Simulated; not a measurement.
# Formation energy of H_i in Al₂ZnS₄

An H interstitial, placed at a bond centre next to S (H_i) in Al₂ZnS₄ (Fd3̄m), in a supercell of 56 atoms, by PBEsol. Formation energies are given with chemical potentials of the pure elements. The solid line is the lowest formation energy, dotted lines continue each charge state, and the slope is the charge.

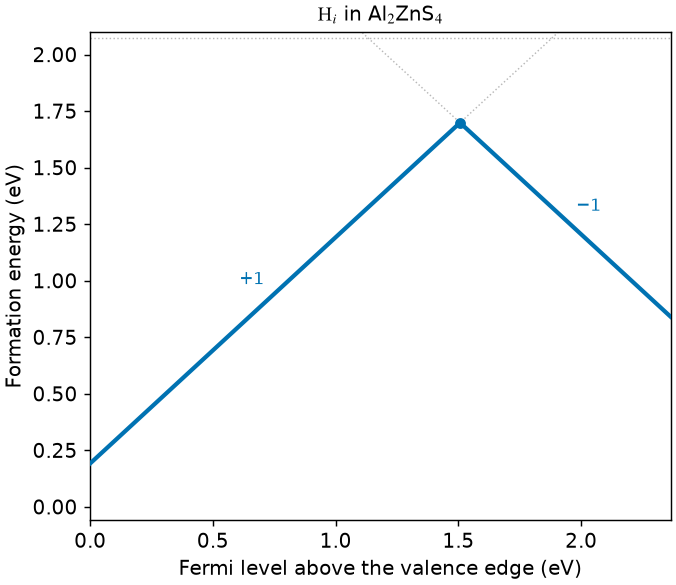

As the Fermi level rises through the gap, the lowest state goes +1 → −1. The transition level is ε(+1/−1) = 1.51 eV above the valence edge. 0 is never the lowest state: the defect goes from +1 straight to −1, which is called negative-U behaviour.

```
charge state  formation energy at the valence edge (eV)  at the conduction edge (eV)
          +1                                       0.19                         2.56
           0                                       2.07                         2.07
          −1                                       3.21                         0.84
```

Charge states from +1 to −1 were run. Only this site was run; in some charge states another one may be lower. Charged states carry corrections for the periodic images and the potential's zero, of up to 0.18 eV. The gap of 2.36 eV is that of PBEsol, which is as a rule too small; with a hybrid functional levels can move by several tenths of an eV too. The chemical potential of H is that of the pure element; where a compound with the host's elements holds it more firmly, the true limit is lower, which raises all these energies alike and leaves the levels alone. Whether Al₂ZnS₄ takes this structure at room conditions isn't tested here.

Values given without a source come from calculations.

Wall times in the study that this comes from, which may hold more runs than are used here, all on 4 threads of Arm Neoverse V1, shared host:

| run | level | formula | atoms | charge | k-mesh | cutoff | runs | wall time |
| --- | --- | --- | --- | --- | --- | --- | --- | --- |
| relaxation of atoms | PBEsol | Al16Zn8HS32 | 57 | -1 | 1×1×1 | 420 eV | 1 | 2.9 min |
| relaxation of atoms | PBEsol, spin-polarised | Al16Zn8HS32 | 57 | 0 | 1×1×1 | 420 eV | 1 | 6.5 min |
| relaxation of atoms | PBEsol | Al16Zn8HS32 | 57 | +1 | 1×1×1 | 420 eV | 1 | 1.8 min |
| relaxation of atoms | PBEsol | Al2ZnS4 | 56 | 0 | 1×1×1 | 420 eV | 1 | 18 s |
| SCF and bands | PBEsol | Al2ZnS4 | 14 | 0 | 5×5×5 | 420 eV | 2 | 31 to 33 s each |
| SCF, from a saved state | PBEsol | Al16Zn8HS32 | 57 | -1 | 2×2×2 | 420 eV | 1 | 84 s |
| SCF, from a saved state | PBEsol, spin-polarised | Al16Zn8HS32 | 57 | 0 | 2×2×2 | 420 eV | 2 | 2.8 to 3 min each |
| SCF and fields at the nuclei, from a saved state | PBEsol, spin-polarised | Al16Zn8HS32 | 57 | 0 | 2×2×2 | 420 eV | 1 | 2.7 min |
| SCF, from a saved state | PBEsol | Al16Zn8HS32 | 57 | +1 | 2×2×2 | 420 eV | 1 | 80 s |
| SCF | PBEsol | Al2ZnS4 | 56 | 0 | 2×2×2 | 420 eV | 1 | 33 s |
| place-levels (post-processing) | PBEsol | Al16Zn8HS32 | 57 | 0 | – | – | 1 | 0.4 s |

Each time is that of one step. Some steps read the files of earlier runs, which need not all be listed here.
